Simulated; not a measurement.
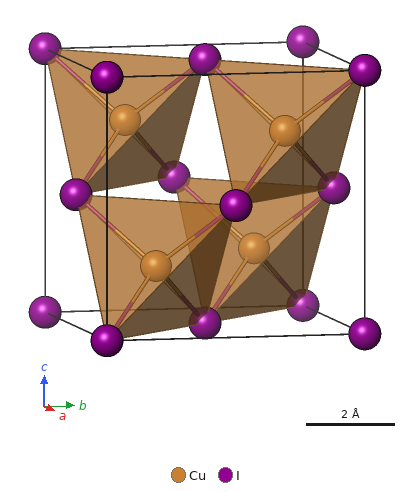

The structure (polyhedral view of the cell 4 times as large as that of the calculation, set on its symmetry axes, seen slightly off an axis; polyhedra are completed across the faces of the cell). An atom can appear more than once, as a periodic image.

# CuI: single-point calculation

The run: single-point calculation of CuI (F-43m, 2 atoms in the cell). Method and program: DFT PBE, scalar-relativistic, plane waves, PAW, no spin polarisation.

The structure derives from an entry of the Crystallography Open Database. It belongs to a series of runs on one base structure; here: the database's cell and atoms.

**Output**
```
Engine: dft, aarch64-unknown-linux-gnu
Pseudopotentials: kind: paw
Pseudopotential: Cu, paw, valence charge 19, recommended cutoff 420 eV (normal), Cu.paw
Pseudopotential: I, paw, valence charge 17, recommended cutoff 420 eV (normal), I.paw
Functional definition: PBE
  parameter kappa = 0.804
  parameter beta = 0.06672455060314922
  exchange = pbe_x(kappa = kappa, mu = beta*pi^2/3)
  correlation = pbe_c(beta = beta)
Crystal: 2 atoms, lattice volume = 55.719 Å³
Basis set: ecut = 420 eV, 1067 PW (Γ), exchange–correlation on 60×60×60 points (8 copies of the dense FFT grid, shifted against one another)
Bands: 22, of which v1, the nominal top of the filled ones, is band 18 counted from 1 (17 counted from 0)
Symmetry: 24 space group operations
Space group: F-43m (ITA 216), of the structure as read, at distance tolerance 3.8e-5 Å
k-points: 29 of 512 (time reversal used)
Non-local potential: Cu, projectors of the file, l = 0: 3, l = 1: 2, l = 2: 3, l = 3: 1
Non-local potential: I, projectors of the file, l = 0: 2, l = 1: 2, l = 2: 2, l = 3: 2
PAW form: soft (Blöchl's): semilocal exchange-correlation on the pseudo side does not see the compensation charge
PAW one-centre angular grid: Cu, 590 points (default); XC on 64 Gauss nodes
PAW one-centre angular grid: I, 590 points (default); XC on 64 Gauss nodes
Initial density: superposition of atomic densities (neutral atoms: chi_scale 0, normalization atom), corrected by the library's trained network
Initial wavefunctions: pseudopotential atomic-orbital guess
Functional: x = pbe(κ = 0.804, μ = 0.2195149727645171), c = pbe(β = 0.06672455060314922)
SCF iter   1: F=—  HF=-14138.365938 eV  |F-HF|=—  |Δ(HF+E_count)|=         —  Δρ=1.23e-3  dr2=6.91e-4  ethr=1.77e-3  ⟨swp⟩=6.5  Hψ=3183  notcnv=0
preconditioner: auto → none  [insulator: Δε(μ)=1.133 eV  Ē_g=8.970 eV  σ=0.020 eV  W_gap=1.00  n_scr=14 (ndim 8)  ℏωp=21.1 eV  f_vac=0.179  D(μ)=0.00/eV (n_scr^D=0)  ε∞_Penn≈6.5]
SCF iter   2: F=—  HF=-14138.366170 eV  |F-HF|=—  |Δ(HF+E_count)|=   2.33e-4  Δρ=2.14e-3  dr2=1.58e-3  ethr=1.92e-6  ⟨swp⟩=3.0  Hψ=1564  notcnv=0
SCF iter   3: F=—  HF=-14138.365826 eV  |F-HF|=—  |Δ(HF+E_count)|=   3.44e-4  Δρ=2.12e-4  dr2=2.08e-5  ethr=1.92e-6  ⟨swp⟩=2.0  Hψ=1228  notcnv=0
SCF iter   4: F=—  HF=-14138.365862 eV  |F-HF|=—  |Δ(HF+E_count)|=   3.56e-5  Δρ=6.21e-5  dr2=1.37e-6  ethr=5.77e-8  ⟨swp⟩=2.0  Hψ=899  notcnv=0
SCF iter   5: F=—  HF=-14138.365868 eV  |F-HF|=—  |Δ(HF+E_count)|=   5.99e-6  Δρ=2.27e-5  dr2=2.77e-7  ethr=3.80e-9  ⟨swp⟩=2.0  Hψ=1033  notcnv=0
SCF iter   6: F=-14138.365868 eV  HF=-14138.365868 eV  |F-HF|=7.55e-9  |Δ(HF+E_count)|=   6.85e-7  Δρ=5.92e-6  dr2=1.22e-8  ethr=2.78e-10  ⟨swp⟩=7.0  Hψ=3086  notcnv=0
SCF 1 converged in 6 iterations: F = -14138.365868 eV  dr2 = 1.22e-8
  greatest PAW one-centre occupation: 1.000 electrons in one spin orbital (limit 2), on the Cu atom at site 0 (counted from 0), in its partial waves of l = 0
```

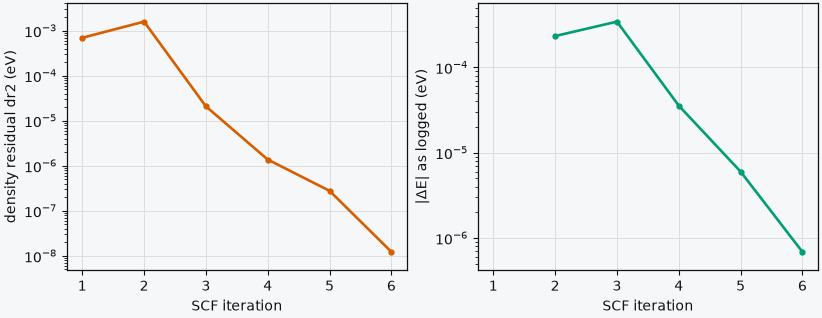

Convergence of the self-consistent field: density residual dr2 and size of the energy change against the SCF iteration. The residual comes down, with one marked jump up, by a factor of about 2.5, at step 2.

```
SCF converged after 6 iterations
Free energy (F): -14138.365868 eV
Harris-Foulkes:  -14138.365868 eV  (|F-HF|=7.55e-9)
Internal energy: -14138.365868 eV  (E = F + TS)
E sigma→0 (E₀):  -14138.365868 eV
Fermi energy:    8.716754 eV
--- Per-component energies (eV) ---
  E_band       = -867.491428
  E_kinetic    = 489.430037
  E_local      = -7622.536612  (includes V_loc(G=0)·N_el)
  E_nonlocal   = 313.613009
  E_hartree    = 3542.840496
  E_xc         = -215.250676
  E_vxc        = -241.062058  (∫ρ·V_xc dr)
  E_paw        = -6492.330970  (= ΣΔE_a)
  E_vpaw       = -892.608921  (= ΣTr[D̂ρ^β])
  E_aug_tail   = 0.000298  (compensation charges beyond the density's cutoff)
  E_ewald      = -4154.131452
  E_smearing   = -0.000000  (= −TS)
  E_closure    = -0.000000  (closes the sum)
  Σ components = -14138.365868   (vs F -14138.365868, Δ=0.00e0)
--- Forces (eV/Å), atoms counted from 1 ---
  atom   1  Cu    -0.00000000    -0.00000000    -0.00000000
  atom   2  I      0.00000000    -0.00000000    -0.00000000
  max |Σ_I F_I| component: 1.85e-17 eV/Å
--- Stress (GPa, compression-positive) ---
        0.314597       0.000000      -0.000000
       -0.000000       0.314597       0.000000
       -0.000000       0.000000       0.314597
  P = ⅓ Tr σ = 0.3146 GPa (3.146 kbar)
--- Band table (eV; the first three rows and the last of 29) ---
  k-point 0: bands = ["-103.3259", "-60.7397", "-60.7397", "-60.7397", "-37.5896", "-37.5896", "-37.5896", "-37.5848", "-37.5848", "-5.8739", "4.5041", "4.5041", "4.5041", "6.3072", "6.3072", "8.1558", "8.1558", "8.1558", "9.2773", "13.0319", "13.0319", "13.0319"]
  k-point 1: bands = ["-103.3259", "-60.7397", "-60.7397", "-60.7397", "-37.5896", "-37.5896", "-37.5896", "-37.5848", "-37.5848", "-5.8015", "4.2062", "4.5096", "4.5096", "6.3010", "6.3010", "7.5366", "8.0402", "8.0402", "9.9700", "12.9383", "13.2500", "13.2500"]
  k-point 2: bands = ["-103.3259", "-60.7398", "-60.7397", "-60.7397", "-37.5896", "-37.5895", "-37.5895", "-37.5848", "-37.5848", "-5.6158", "3.5026", "4.5197", "4.5197", "6.2982", "6.2982", "6.8846", "7.7853", "7.7853", "10.4107", "13.5877", "13.5877", "13.6261"]
  k-point 28: bands = ["-103.3259", "-60.7398", "-60.7398", "-60.7397", "-37.5896", "-37.5894", "-37.5890", "-37.5849", "-37.5846", "-5.1306", "3.0309", "3.6158", "4.2988", "6.2449", "6.2584", "6.3903", "6.5586", "6.9002", "12.6410", "12.8092", "14.1679", "14.5412"]
--- Löwdin populations: 2 sites ---
  site symbol       q [e]
     0     Cu     18.5492
     1      I     17.2720
  spilling = 0.004965 (of n_electrons = 36.000000)
```

**File populations.tsv**
```
# site	symbol	l	j	q
# orbitals = lowdin
# n_electrons = 36.000000
# spilling = 0.004965
0	Cu	0_3S	-	1.998700
0	Cu	0_4S	-	0.634213
0	Cu	1_3P	-	5.999691
0	Cu	2_3D	-	9.916640
1	I	0_5S	-	1.903357
1	I	1_5P	-	5.369254
1	I	2_4D	-	9.999406
```

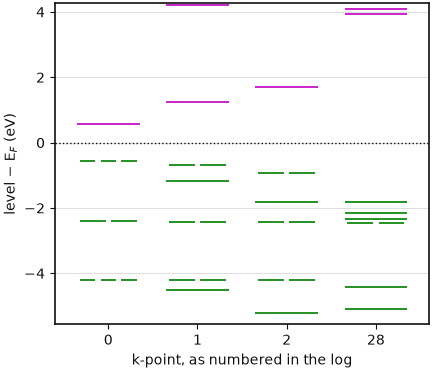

Kohn–Sham levels near the Fermi level (dotted) at the few k-points that the log prints; levels within 0.02 eV of each other stand side by side. Among these points the highest filled and lowest empty levels are 1.12 eV apart, which is the gap on the mesh.

The run was set up as follows.

**Input file**
```yaml
crystal:
  lattice:
    - [0.0, 3.0315, 3.0315]
    - [3.0315, 0.0, 3.0315]
    - [3.0315, 3.0315, 0.0]
  atoms:
    - { symbol: Cu, position: [0.25, 0.25, 0.25] }
    - { symbol: I, position: [0.0, 0.0, 0.0] }
basis:
  ecutwfc: 420
kpoints:
  mp_grid: { grid: [8, 8, 8] }
hamiltonian:
  xc: pbe
scf:
  occupations: { method: gaussian, width: 0.02 }
output:
  forces: true
  stress: true
  eigenvalues: true
  populations: true
```

Launch command:
```bash
dft run input.yaml --threads 1 --pin off --max-ram 2560MiB --backend cpu --events-out ev --progress --plain --runs-dir out
```

**Key numbers**

```csv
quantity,value
outcome,converged
space group (tolerance 0.01 Å),F-43m (216)
electrons treated,36
free energy,−14138.3659 eV
Fermi energy,8.717 eV
gap on the k-point mesh,1.12 eV
pressure,0.31 GPa
largest force (length of the vector),under 0.001 eV/Å
hardware,"1 thread of Arm Neoverse V2, 24 GiB of memory available, shared host"
wall time,3.2 s
peak memory,0.34 GiB
```
